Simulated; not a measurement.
# Single-point calculation, with input and output: YCuAs2

System: YCuAs2 (P4/nmm, 8 atoms in the cell).
Method: DFT PBE, scalar-relativistic, plane waves, PAW, no spin polarisation.

The structure derives from an entry of the Crystallography Open Database. Figures and captions count atoms from 1; the log counts them from 0 in places.

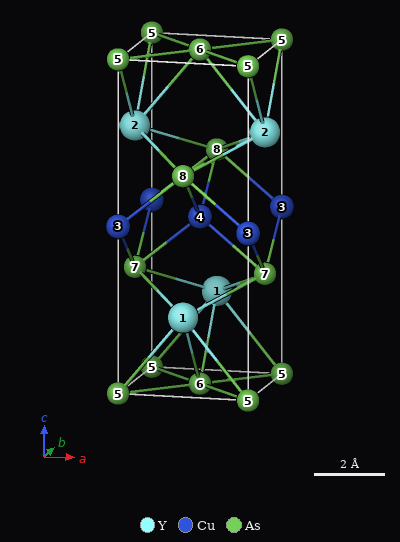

**Figure 1.** The input geometry (ball-and-stick view of the cell of the calculation, seen slightly off an axis; atoms are numbered from 1 in the order of the input). An atom can appear more than once, as a periodic image.

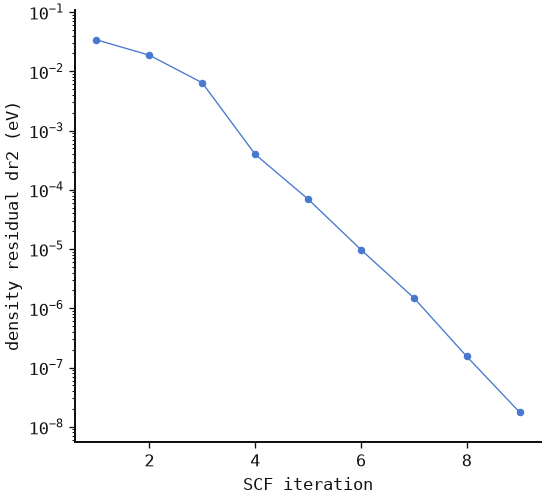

**Figure 2.** Convergence of the self-consistent field: density residual dr2 against the SCF iteration. The residual falls at every step.

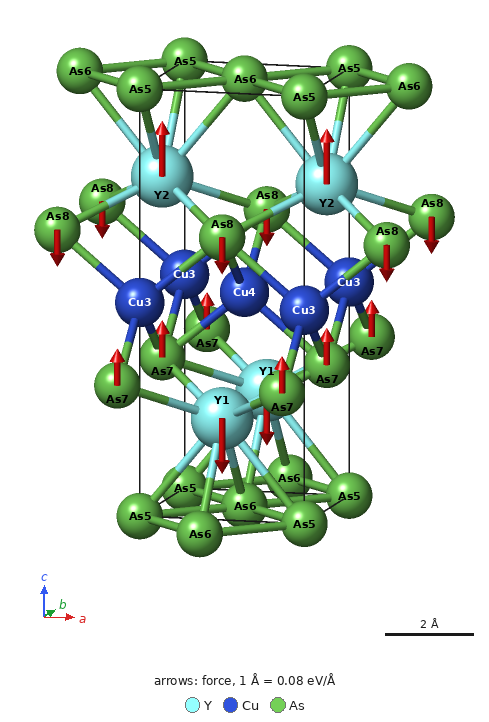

**Figure 3.** Forces on the atoms as red arrows (ball-and-stick view of the cell of the calculation, seen slightly off an axis; bonded neighbours outside the cell are drawn too; atoms are numbered from 1 in the order of the input). The largest act on Y1, Y2 (0.10 eV/Å); As7, As8 (0.07 eV/Å). The geometry is not a stationary point of this energy.

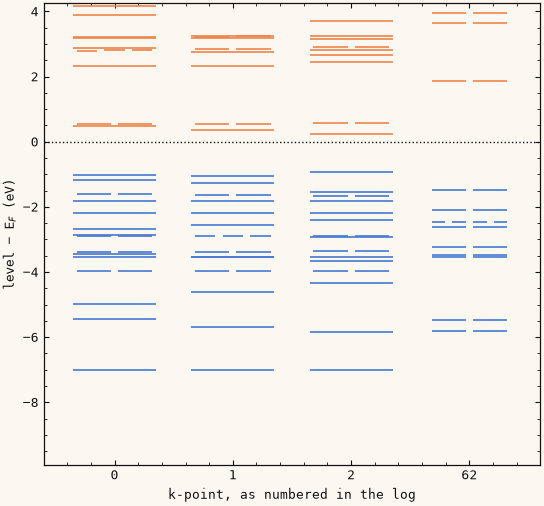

**Figure 4.** Kohn–Sham levels near the Fermi level (dotted) at the few k-points that the log prints; levels within 0.02 eV of each other stand side by side. The system is metallic on the full mesh.

The input that produced these results follows, with the program's output.

## The input
```yaml
crystal:
  lattice:
    - [3.888, 0.0, 0.0]
    - [0.0, 3.888, 0.0]
    - [0.0, 0.0, 9.881]
  atoms:
    - { symbol: "Y", position: [0.5, 0.0, 0.23757] }
    - { symbol: "Y", position: [0.0, 0.5, 0.76243] }
    - { symbol: Cu, position: [0.0, 0.0, 0.5] }
    - { symbol: Cu, position: [0.5, 0.5, 0.5] }
    - { symbol: As, position: [0.0, 0.0, 0.0] }
    - { symbol: As, position: [0.5, 0.5, 0.0] }
    - { symbol: As, position: [0.0, 0.5, 0.33914] }
    - { symbol: As, position: [0.5, 0.0, 0.66086] }
basis:
  ecutwfc: 420
  fft_grid_basis: typed
kpoints:
  mp_grid: { grid: [10, 10, 4] }
hamiltonian:
  xc: pbe
  pseudopotentials: { kind: paw }
scf:
  occupations: { method: gaussian, width: 0.05 }
output:
  forces: true
  stress: true
  eigenvalues: true
  bader: true
  write_density: true
  volumetric_format: npy
  elf: true
```

Launched with:
```bash
dft run input.yaml --threads 2 --pin off --max-ram 4096MiB --backend cpu --events-out ev --progress --plain --runs-dir out
```

## Log
```
Engine: dft, aarch64-unknown-linux-gnu
Pseudopotentials: kind: paw
Pseudopotential: Y, paw, valence charge 11, recommended cutoff 420 eV (normal), Y.paw
Pseudopotential: Cu, paw, valence charge 19, recommended cutoff 420 eV (normal), Cu.paw
Pseudopotential: As, paw, valence charge 15, recommended cutoff 420 eV (normal), As.paw
Functional definition: PBE
  parameter kappa = 0.804
  parameter beta = 0.06672455060314922
  exchange = pbe_x(kappa = kappa, mu = beta*pi^2/3)
  correlation = pbe_c(beta = beta)
Crystal: 8 atoms, lattice volume = 149.367 Å³
Basis set: ecut = 420 eV, 2937 PW (Γ), exchange–correlation on 54×54×144 points (8 copies of the dense FFT grid, shifted against one another)
Bands: 72, of which v1, the nominal top of the filled ones, is band 60 counted from 1 (59 counted from 0)
Symmetry: 16 space group operations
Space group: P4/nmm (ITA 129), of the structure as read, at distance tolerance 5.3e-5 Å
k-points: 63 of 400
Non-local potential: Y, projectors of the file, l = 0: 3, l = 1: 2, l = 2: 2, l = 3: 1
Non-local potential: Cu, projectors of the file, l = 0: 3, l = 1: 2, l = 2: 3, l = 3: 1
Non-local potential: As, projectors of the file, l = 0: 2, l = 1: 2, l = 2: 3, l = 3: 1
PAW form: soft (Blöchl's): semilocal exchange-correlation on the pseudo side does not see the compensation charge
PAW one-centre angular grid: Y, 590 points (default); XC on 64 Gauss nodes
PAW one-centre angular grid: Cu, 590 points (default); XC on 64 Gauss nodes
PAW one-centre angular grid: As, 590 points (default); XC on 64 Gauss nodes
Initial density: superposition of atomic densities (neutral atoms: chi_scale 0, normalization atom), corrected by the library's trained network
Initial wavefunctions: pseudopotential atomic-orbital guess
Functional: x = pbe(κ = 0.804, μ = 0.2195149727645171), c = pbe(β = 0.06672455060314922)
SCF iter   1: F=—  HF=-40378.850312 eV  |F-HF|=—  |Δ(HF+E_count)|=         —  Δρ=2.19e-3  dr2=3.40e-2  ethr=1.77e-3  ⟨swp⟩=5.9  Hψ=14738  notcnv=0  defer=35
preconditioner: auto → Kerker (q_TF=auto, 2.631 Å⁻¹)  [metal: Δε(μ)=0.007 eV  Ē_g=11.177 eV  σ=0.050 eV  W_gap=0.07  n_scr=56 (ndim 8)  ℏωp=23.5 eV  f_vac=0.000  D(μ)=2.29/eV (n_scr^D=8)]
SCF iter   2: F=—  HF=-40378.852385 eV  |F-HF|=—  |Δ(HF+E_count)|=   2.07e-3  Δρ=1.33e-3  dr2=1.87e-2  ethr=2.84e-5  ⟨swp⟩=2.0  Hψ=6316  notcnv=0  defer=123
SCF iter   3: F=—  HF=-40378.852051 eV  |F-HF|=—  |Δ(HF+E_count)|=   3.34e-4  Δρ=1.46e-3  dr2=6.39e-3  ethr=1.56e-5  ⟨swp⟩=2.0  Hψ=5016  notcnv=0  defer=123
SCF iter   4: F=—  HF=-40378.851228 eV  |F-HF|=—  |Δ(HF+E_count)|=   8.24e-4  Δρ=3.80e-4  dr2=3.97e-4  ethr=5.32e-6  ⟨swp⟩=2.0  Hψ=5113  notcnv=0  defer=123
SCF iter   5: F=—  HF=-40378.851301 eV  |F-HF|=—  |Δ(HF+E_count)|=   7.34e-5  Δρ=1.08e-4  dr2=6.96e-5  ethr=3.31e-7  ⟨swp⟩=2.2  Hψ=5759  notcnv=0  defer=123
SCF iter   6: F=—  HF=-40378.851304 eV  |F-HF|=—  |Δ(HF+E_count)|=   2.86e-6  Δρ=6.45e-5  dr2=9.76e-6  ethr=5.80e-8  ⟨swp⟩=2.0  Hψ=6833  notcnv=0  defer=126
SCF iter   7: F=—  HF=-40378.851302 eV  |F-HF|=—  |Δ(HF+E_count)|=   1.65e-6  Δρ=2.49e-5  dr2=1.50e-6  ethr=8.13e-9  ⟨swp⟩=2.0  Hψ=6898  notcnv=0  defer=126
SCF iter   8: F=—  HF=-40378.851302 eV  |F-HF|=—  |Δ(HF+E_count)|=   1.18e-7  Δρ=7.47e-6  dr2=1.54e-7  ethr=1.25e-9  ⟨swp⟩=2.0  Hψ=7336  notcnv=0  defer=126
SCF iter   9: F=-40378.851302 eV  HF=-40378.851302 eV  |F-HF|=4.60e-8  |Δ(HF+E_count)|=   2.60e-8  Δρ=2.66e-6  dr2=1.76e-8  ethr=8.33e-11  ⟨swp⟩=8.7  Hψ=18323  notcnv=0
SCF 1 converged in 9 iterations: F = -40378.851302 eV  dr2 = 1.76e-8
  greatest PAW one-centre occupation: 1.000 electrons in one spin orbital (limit 2), on the Cu atom at site 3 (counted from 0), in its partial waves of l = 0
SCF converged after 9 iterations
Free energy (F): -40378.851302 eV
Harris-Foulkes:  -40378.851302 eV  (|F-HF|=4.60e-8)
Internal energy: -40378.847983 eV  (E = F + TS)
E sigma→0 (E₀):  -40378.849642 eV
Entropy (-TS):   -0.003320 eV (-0.415 meV/atom)
Fermi energy:    13.037657 eV
--- Per-component energies (eV) ---
  E_band       = -1776.257562
  E_kinetic    = 1628.901822
  E_local      = -20090.529526  (includes V_loc(G=0)·N_el)
  E_nonlocal   = -1796.623989
  E_hartree    = 9764.098664
  E_xc         = -847.589498
  E_vxc        = -953.253553  (∫ρ·V_xc dr)
  E_paw        = -16323.275091  (= ΣΔE_a)
  E_vpaw       = -92.939300  (= ΣTr[D̂ρ^β])
  E_aug_tail   = 0.000615  (compensation charges beyond the density's cutoff)
  E_ewald      = -12713.830979
  E_smearing   = -0.003320  (= −TS)
  E_closure    = 0.000000  (closes the sum)
  Σ components = -40378.851302   (vs F -40378.851302, Δ=0.00e0)
--- Forces (eV/Å), atoms counted from 1 ---
  atom   1  Y      0.00000000     0.00000000    -0.10282592
  atom   2  Y      0.00000000     0.00000000     0.10282592
  atom   3  Cu     0.00000000     0.00000000    -0.00000000
  atom   4  Cu     0.00000000     0.00000000     0.00000000
  atom   5  As     0.00000000     0.00000000     0.00000000
  atom   6  As     0.00000000     0.00000000    -0.00000000
  atom   7  As     0.00000000     0.00000000     0.06856149
  atom   8  As     0.00000000     0.00000000    -0.06856149
  max |Σ_I F_I| component: 1.39e-17 eV/Å
--- Stress (GPa, compression-positive) ---
        1.586243       0.000000       0.000000
        0.000000       1.586243       0.000000
        0.000000       0.000000       0.666147
  P = ⅓ Tr σ = 1.2795 GPa (12.795 kbar)
--- Band table (eV; the first three rows and the last of 63) ---
  k-point 0: bands = ["-99.5588", "-99.5557", "-56.9838", "-56.9797", "-56.9254", "-56.9254", "-56.9038", "-56.9038", "-29.3265", "-29.3262", "-22.5610", "-22.5249", "-22.4735", "-22.4369", "-22.3870", "-22.3870", "-22.3634", "-22.3634", "-22.3565", "-22.3108", "-22.0905", "-22.0905", "-22.0901", "-22.0901", "-22.0883", "-22.0882", "-22.0779", "-22.0777", "-22.0740", "-22.0736", "-9.4542", "-9.4211", "-9.2976", "-9.2976", "-9.2956", "-9.2956", "-0.2290", "1.1459", "1.8992", "6.0164", "7.5886", "8.0635", "9.0817", "9.0817", "9.4853", "9.6002", "9.6373", "9.6373", "10.1516", "10.1516", "10.1800", "10.3620", "10.8504", "11.2304", "11.4175", "11.4175", "11.8692", "12.0264", "13.5140", "13.5697", "13.5697", "15.3662", "15.8335", "15.8407", "15.8407", "15.9062", "16.2262", "16.2656", "16.9346", "17.2100", "17.9342", "17.9342"]
  k-point 1: bands = ["-99.5588", "-99.5557", "-56.9838", "-56.9797", "-56.9254", "-56.9254", "-56.9038", "-56.9038", "-29.3265", "-29.3262", "-22.5610", "-22.5249", "-22.4735", "-22.4369", "-22.3870", "-22.3870", "-22.3634", "-22.3634", "-22.3565", "-22.3108", "-22.0905", "-22.0905", "-22.0901", "-22.0901", "-22.0883", "-22.0882", "-22.0779", "-22.0777", "-22.0740", "-22.0736", "-9.4515", "-9.4239", "-9.2976", "-9.2976", "-9.2957", "-9.2957", "-0.2114", "1.0685", "1.9713", "6.0169", "7.3346", "8.4129", "9.0751", "9.0751", "9.4853", "9.5115", "9.6521", "9.6521", "10.1507", "10.1507", "10.1518", "10.4784", "10.8504", "11.2304", "11.3977", "11.3977", "11.7790", "11.9830", "13.4076", "13.5898", "13.5898", "15.3608", "15.7875", "15.8896", "15.8896", "16.2113", "16.2666", "16.2808", "16.2962", "17.7051", "17.8021", "17.8021"]
  k-point 2: bands = ["-99.5588", "-99.5557", "-56.9838", "-56.9797", "-56.9254", "-56.9254", "-56.9038", "-56.9038", "-29.3265", "-29.3263", "-22.5610", "-22.5249", "-22.4735", "-22.4369", "-22.3870", "-22.3870", "-22.3634", "-22.3634", "-22.3565", "-22.3108", "-22.0905", "-22.0905", "-22.0901", "-22.0901", "-22.0883", "-22.0882", "-22.0779", "-22.0777", "-22.0740", "-22.0736", "-9.4482", "-9.4273", "-9.2976", "-9.2976", "-9.2957", "-9.2957", "-0.1928", "0.9994", "2.0340", "6.0173", "7.1831", "8.6984", "9.0687", "9.0687", "9.3891", "9.4853", "9.6668", "9.6668", "10.1254", "10.1498", "10.1498", "10.6384", "10.8505", "11.2304", "11.3780", "11.3780", "11.4953", "12.1134", "13.2815", "13.6097", "13.6097", "15.4937", "15.6916", "15.8480", "15.9435", "15.9435", "16.2013", "16.2913", "16.7456", "17.6735", "17.6735", "17.7583"]
  k-point 62: bands = ["-99.5572", "-99.5572", "-56.9817", "-56.9817", "-56.9275", "-56.9275", "-56.9020", "-56.9020", "-29.3094", "-29.3094", "-22.5076", "-22.5076", "-22.4963", "-22.4963", "-22.3898", "-22.3898", "-22.3612", "-22.3612", "-22.3255", "-22.3255", "-22.0913", "-22.0913", "-22.0905", "-22.0905", "-22.0871", "-22.0871", "-22.0779", "-22.0779", "-22.0705", "-22.0705", "-9.4459", "-9.4459", "-9.4424", "-9.4424", "-9.3780", "-9.3780", "2.4066", "2.4066", "2.8227", "2.8227", "7.2191", "7.2191", "7.5611", "7.5611", "9.4922", "9.4922", "9.5698", "9.5698", "9.8033", "9.8033", "10.4109", "10.4109", "10.5605", "10.5605", "10.5639", "10.5639", "10.9492", "10.9492", "11.5578", "11.5578", "14.9003", "14.9003", "16.6898", "16.6898", "16.9824", "16.9824", "17.6595", "17.6595", "17.8143", "17.8143", "18.9363", "18.9363"]
--- Bader charges: 8 sites ---
  site symbol  charge [e]  shift [e]
     0      Y      1.6449     0.0000
     1      Y      1.6449     0.0000
     2     Cu      0.0467     0.0043
     3     Cu      0.0467     0.0043
     4     As     -0.6159     0.0000
     5     As     -0.6159     0.0000
     6     As     -1.0758     0.0043
     7     As     -1.0758     0.0043
  estimated error of the sums over rays = 5.2e-4 e
```

## Summary

- outcome: converged
- space group (tolerance 0.01 Å): P4/nmm (129)
- electrons treated: 120
- free energy: −40378.8513 eV
- Fermi energy: 13.038 eV
- gap on the k-point mesh: none (metallic)
- pressure: 1.28 GPa
- largest force (length of the vector): 0.103 eV/Å
- hardware: 2 threads of Arm Neoverse N1, 98 GiB of memory available, shared host
- wall time: 84 s (CPU time 2.7 min)
- peak memory: 0.76 GiB
